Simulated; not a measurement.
## C$_{2}$H$_{4}$ClGe: molecular dynamics (part 1 of 2)

C$_{2}$H$_{4}$ClGe, multiplicity 2, SMILES C=[CH][GeH][Cl], computed with ROKS PBE/6-31G*.

The geometry comes from this level: PBE0-D4/def2-TZVP. Figures and captions count atoms from 1; the log counts them from 0 in places.

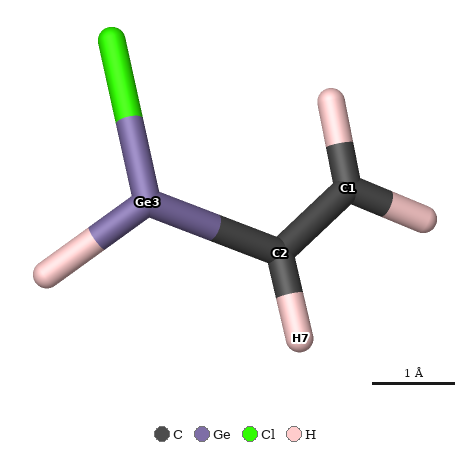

Fig. 1: The input geometry (stick view, seen at a tilt; atoms are numbered from 1 in the order of the input). Sticks mark near contacts. Bond lengths as drawn: Cl–Ge 2.16 Å, C–C 1.33 Å, C–Ge 1.93 Å, C–H 1.09 Å and Ge–H 1.55 Å.

## The input
```yaml
crystal:
  periodic: [false, false, false]
  atoms:
    - {symbol: C, position_ang: [-0.125423, 1.319374, -0.186089]}
    - {symbol: C, position_ang: [0.497674, 0.193872, -0.524645]}
    - {symbol: Ge, position_ang: [0.426298, -1.422838, 0.523829]}
    - {symbol: Cl, position_ang: [-1.191392, -1.227066, 1.947011]}
    - {symbol: H, position_ang: [-0.035914, 2.219987, -0.786647]}
    - {symbol: H, position_ang: [-0.758723, 1.380093, 0.693572]}
    - {symbol: H, position_ang: [1.138368, 0.169909, -1.403687]}
    - {symbol: H, position_ang: [0.141412, -2.690431, -0.319044]}
basis:
  gaussian: {orbitals: "6-31G*"}
magnetization: {spin_polarized: false, initial_magnetization: 1}
hamiltonian: {xc: {name: PBE}}
md: {timestep: 1 fs, n_steps: 20, ensemble: nvt_nose_hoover, temperature: 500, initial_velocities: maxwell_boltzmann, seed: 992}
```

Machine: 4 threads of Arm Neoverse V1, 23 GiB of memory available, shared host.

Launch command:
```bash
dft run in.yaml --threads 4 --pin off --events-out ev --progress --plain --max-ram 10444MiB
```

## Log
```
Functional definition: PBE
  name "PBE"
  cite "Perdew, Burke & Ernzerhof, Phys. Rev. Lett. 77, 3865 (1996) doi:10.1103/PhysRevLett.77.3865"
  parent pbe
  parameter kappa = 0.804
  parameter beta = 0.06672455060314922
  exchange = pbe_x(kappa = kappa, mu = beta*pi^2/3)
  correlation = pbe_c(beta = beta)
1092 factors; their error is unknown
mean field evaluation 1: about -71145.9107 eV, gradient 5.7e1 eV
mean field evaluation 2: about -71088.6443 eV, gradient 1.3e2 eV
mean field evaluation 4: about -71154.3608 eV, gradient 1.1e1 eV
mean field evaluation 8: about -71154.7483 eV, gradient 1.9e-1 eV
mean field evaluation 16: about -71154.7006 eV, gradient 1.7e-3 eV
mean field evaluation 32: about -71143.5811 eV, gradient 5.2e1 eV
mean field -71154.70059602 eV, -2614.8870165154 hartree, gradient 1.4e-5 eV, S^2 0.750000; 1 other end points of the search recorded, 0 dependent functions left out
the calculation of the forces begins
reference -71154.70063018 eV, -2614.8870177707 hartree; 33, 32 occupied and 59, 60 virtual orbitals, 1092 factors
md step     0: t =     0.00 fs  T =   500.0 K  F+E_penalty+E_count = -71154.70059602 eV  E_kin = 0.387780 eV  conserved = -71154.31281602 eV  (54 SCF iters)
these checks for a lower state are left out or cut short: starts, cluster_reference, orbital_swaps, neighbouring_geometries, increment
1092 factors; their error is unknown
mean field -71154.64351422 eV, -2614.8849187980 hartree, gradient 2.0e-5 eV, S^2 0.750000; 0 other end points of the search recorded, 0 dependent functions left out
[... from here on the field's lines of each further geometry are left out, up to the last ...]
md step     1: t =     1.00 fs  T =   432.9 K  F+E_penalty+E_count = -71154.64351422 eV  E_kin = 0.335738 eV  conserved = -71154.30777781 eV  (32 SCF iters)
md step     2: t =     2.00 fs  T =   299.1 K  F+E_penalty+E_count = -71154.53324850 eV  E_kin = 0.231999 eV  conserved = -71154.30125915 eV  (31 SCF iters)
md step     3: t =     3.00 fs  T =   218.4 K  F+E_penalty+E_count = -71154.46772282 eV  E_kin = 0.169364 eV  conserved = -71154.29839072 eV  (33 SCF iters)
md step     4: t =     4.00 fs  T =   247.5 K  F+E_penalty+E_count = -71154.49213600 eV  E_kin = 0.191933 eV  conserved = -71154.30027450 eV  (32 SCF iters)
md step     5: t =     5.00 fs  T =   350.5 K  F+E_penalty+E_count = -71154.57745323 eV  E_kin = 0.271866 eV  conserved = -71154.30573235 eV  (31 SCF iters)
md step     6: t =     6.00 fs  T =   425.0 K  F+E_penalty+E_count = -71154.64050203 eV  E_kin = 0.329594 eV  conserved = -71154.31116735 eV  (31 SCF iters)
md step     7: t =     7.00 fs  T =   383.6 K  F+E_penalty+E_count = -71154.60654954 eV  E_kin = 0.297493 eV  conserved = -71154.30944496 eV  (32 SCF iters)
md step     8: t =     8.00 fs  T =   274.2 K  F+E_penalty+E_count = -71154.51205556 eV  E_kin = 0.212673 eV  conserved = -71154.29988834 eV  (32 SCF iters)
md step     9: t =     9.00 fs  T =   244.0 K  F+E_penalty+E_count = -71154.48871718 eV  E_kin = 0.189217 eV  conserved = -71154.30011671 eV  (32 SCF iters)
md step    10: t =    10.00 fs  T =   292.6 K  F+E_penalty+E_count = -71154.53447420 eV  E_kin = 0.226895 eV  conserved = -71154.30833116 eV  (32 SCF iters)
md step    11: t =    11.00 fs  T =   293.8 K  F+E_penalty+E_count = -71154.53502879 eV  E_kin = 0.227875 eV  conserved = -71154.30807285 eV  (32 SCF iters)
md step    12: t =    12.00 fs  T =   231.1 K  F+E_penalty+E_count = -71154.48096287 eV  E_kin = 0.179227 eV  conserved = -71154.30282137 eV  (33 SCF iters)
md step    13: t =    13.00 fs  T =   186.6 K  F+E_penalty+E_count = -71154.44337168 eV  E_kin = 0.144700 eV  conserved = -71154.29990733 eV  (34 SCF iters)
md step    14: t =    14.00 fs  T =   217.1 K  F+E_penalty+E_count = -71154.46744388 eV  E_kin = 0.168338 eV  conserved = -71154.30050707 eV  (34 SCF iters)
md step    15: t =    15.00 fs  T =   313.5 K  F+E_penalty+E_count = -71154.54501423 eV  E_kin = 0.243109 eV  conserved = -71154.30354611 eV  (33 SCF iters)
md step    16: t =    16.00 fs  T =   414.6 K  F+E_penalty+E_count = -71154.62786535 eV  E_kin = 0.321515 eV  conserved = -71154.30834247 eV  (32 SCF iters)
md step    17: t =    17.00 fs  T =   433.9 K  F+E_penalty+E_count = -71154.64549817 eV  E_kin = 0.336538 eV  conserved = -71154.31137322 eV  (32 SCF iters)
md step    18: t =    18.00 fs  T =   338.8 K  F+E_penalty+E_count = -71154.56572473 eV  E_kin = 0.262754 eV  conserved = -71154.30577714 eV  (33 SCF iters)
md step    19: t =    19.00 fs  T =   236.8 K  F+E_penalty+E_count = -71154.47847623 eV  E_kin = 0.183621 eV  conserved = -71154.29796933 eV  (32 SCF iters)
the calculation of the forces begins
reference -71154.48970126 eV, -2614.8792662760 hartree; 33, 32 occupied and 59, 60 virtual orbitals, 1092 factors
1092 factors; their error is unknown
mean field evaluation 192: about -71154.4897 eV, gradient 3.0e-3 eV
mean field -71154.48966748 eV, -2614.8792650345 hartree, gradient 2.5e-5 eV, S^2 0.750000; 3 other end points of the search recorded, 0 dependent functions left out
the calculation of the forces begins
reference -71154.48970126 eV, -2614.8792662760 hartree; 33, 32 occupied and 59, 60 virtual orbitals, 1092 factors
md step    20: t =    20.00 fs  T =   245.3 K  F+E_penalty+E_count = -71154.48966748 eV  E_kin = 0.190252 eV  conserved = -71154.30280784 eV  (67 SCF iters)
```

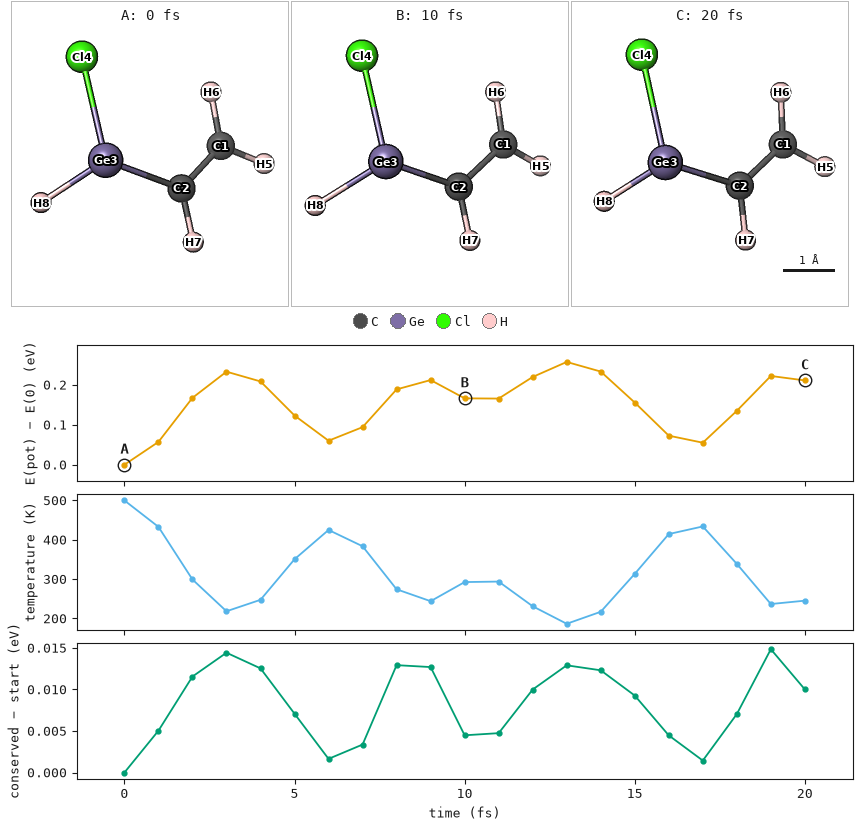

Fig. 2: Frames of the molecular dynamics (ball-and-stick, seen at a tilt) above the curves, on which the letters mark them. The trajectory kept here has 21 frames over 20 fs. The temperature starts at 500 K, ranges from 187 to 500 K and averages 291 K over the second half. The potential energy ends 0.211 eV above its first value. The conserved quantity stays within 0.015 eV. After an unweighted best fit of the last frame on the first, the root-mean-square displacement is 0.10 Å.

```
Total energy: -71154.48970126 eV, -2614.8792662760 hartree
Atom 0 at    -0.134859     1.372057    -0.161397 Å, force     1.198890     0.298703    -1.997678 eV/Å
Atom 1 at     0.398372     0.201823    -0.512382 Å, force     0.374083    -0.890607     0.018657 eV/Å
Atom 2 at     0.472618    -1.449598     0.510141 Å, force    -0.479407     1.788631     1.573395 eV/Å
Atom 3 at    -1.248080    -1.197468     1.963664 Å, force     0.519724    -0.234652    -0.273605 eV/Å
Atom 4 at    -0.011437     2.229737    -0.836698 Å, force    -0.231138     0.055142     0.053041 eV/Å
Atom 5 at    -0.605714     1.532988     0.744351 Å, force    -1.213885     0.348228     2.149636 eV/Å
Atom 6 at     0.937268     0.093222    -1.448106 Å, force     0.238813     0.158634    -0.509716 eV/Å
Atom 7 at     0.116829    -2.611642    -0.315048 Å, force    -0.407079    -1.524078    -1.013731 eV/Å
Dipole moment:     0.358177     0.149857    -0.465868 e Å
```

## Trajectory as extended XYZ (Å, eV, eV/Å), 21 frames, from step=0 to step=20
```
8
Properties=species:S:1:pos:R:3:forces:R:3 step=0 time_fs=0.0 energy=-71154.70060 temperature=500.0
C    -0.1254    1.3194   -0.1861   -0.2743   0.5220   0.1737
C     0.4977    0.1939   -0.5246    0.2283  -0.5989  -0.1492
Ge    0.4263   -1.4228    0.5238    0.5703  -0.0281  -0.0133
Cl   -1.1914   -1.2271    1.9470   -0.4483   0.0148   0.3672
H    -0.0359    2.2200   -0.7866    0.0003   0.3405  -0.1985
H    -0.7587    1.3801    0.6936   -0.2179   0.0685   0.2907
H     1.1384    0.1699   -1.4037    0.2450  -0.0572  -0.2869
H     0.1414   -2.6904   -0.3190   -0.1033  -0.2616  -0.1837
8
Properties=species:S:1:pos:R:3:forces:R:3 step=1 time_fs=1.0 energy=-71154.64351 temperature=432.9
C    -0.1188    1.3221   -0.1865   -1.4161   0.4159   1.5938
C     0.4894    0.1902   -0.5205    0.4922  -0.6175  -0.3743
Ge    0.4286   -1.4240    0.5223    0.5894   0.5153   0.4528
Cl   -1.1941   -1.2254    1.9476   -0.3798  -0.0063   0.3244
H    -0.0545    2.2068   -0.7940    0.0899   0.6674  -0.4140
H    -0.7945    1.3965    0.7240    0.7437  -0.0729  -0.9087
H     1.1342    0.1690   -1.4054    0.1047  -0.0707  -0.1193
H     0.1456   -2.6573   -0.2977   -0.2239  -0.8311  -0.5547
8
Properties=species:S:1:pos:R:3:forces:R:3 step=2 time_fs=2.0 energy=-71154.53325 temperature=299.1
C    -0.1133    1.3252   -0.1855   -2.0915   0.4408   2.2700
C     0.4816    0.1860   -0.5167    0.7131  -0.5346  -0.5987
Ge    0.4310   -1.4251    0.5209    0.6031   0.9828   0.8809
Cl   -1.1969   -1.2237    1.9482   -0.3126  -0.0252   0.2822
H    -0.0723    2.1999   -0.8052    0.1465   0.7340  -0.4555
H    -0.8232    1.4123    0.7458    1.3276  -0.1810  -1.5639
H     1.1310    0.1675   -1.4082   -0.0519  -0.0822   0.0689
H     0.1476   -2.6321   -0.2816   -0.3343  -1.3346  -0.8838
8
Properties=species:S:1:pos:R:3:forces:R:3 step=3 time_fs=3.0 energy=-71154.46772 temperature=218.4
C    -0.1094    1.3286   -0.1828   -2.3589   0.6090   2.2629
C     0.4744    0.1815   -0.5134    0.8417  -0.3375  -0.7633
Ge    0.4335   -1.4260    0.5196    0.5759   1.2065   1.1605
Cl   -1.1997   -1.2221    1.9489   -0.2494  -0.0408   0.2421
H    -0.0886    2.2001   -0.8208    0.1907   0.5057  -0.2898
H    -0.8391    1.4263    0.7526    1.5715  -0.2470  -1.7651
H     1.1273    0.1652   -1.4104   -0.1765  -0.0921   0.2140
H     0.1464   -2.6197   -0.2740   -0.3949  -1.6037  -1.0613
8
Properties=species:S:1:pos:R:3:forces:R:3 step=4 time_fs=4.0 energy=-71154.49214 temperature=247.5
C    -0.1075    1.3325   -0.1782   -2.2793   0.7948   1.7251
C     0.4678    0.1766   -0.5107    0.8514  -0.0327  -0.8293
Ge    0.4361   -1.4268    0.5185    0.4792   1.0776   1.2179
Cl   -1.2027   -1.2204    1.9497   -0.1916  -0.0527   0.2043
H    -0.1032    2.2051   -0.8393    0.2406   0.1067   0.0074
H    -0.8400    1.4380    0.7425    1.5135  -0.2670  -1.5856
H     1.1220    0.1620   -1.4105   -0.2378  -0.0997   0.2744
H     0.1415   -2.6227   -0.2766   -0.3761  -1.5270  -1.0143
8
Properties=species:S:1:pos:R:3:forces:R:3 step=5 time_fs=5.0 energy=-71154.57745 temperature=350.5
C    -0.1074    1.3370   -0.1723   -1.8264   0.8273   0.7523
C     0.4619    0.1717   -0.5086    0.7395   0.3556  -0.7785
Ge    0.4387   -1.4275    0.5175    0.3147   0.6337   1.0728
Cl   -1.2057   -1.2188    1.9505   -0.1386  -0.0611   0.1687
H    -0.1154    2.2112   -0.8576    0.2966  -0.2858   0.3144
H    -0.8264    1.4471    0.7173    1.1180  -0.2286  -0.9986
H     1.1143    0.1578   -1.4080   -0.2236  -0.1032   0.2334
H     0.1329   -2.6403   -0.2889   -0.2801  -1.1380  -0.7645
```

Run time: the run behind this (8 atoms in its input) took 32 s on 4 threads of Arm Neoverse V1. The machine was shared, so the time is rough. The program was a development build.
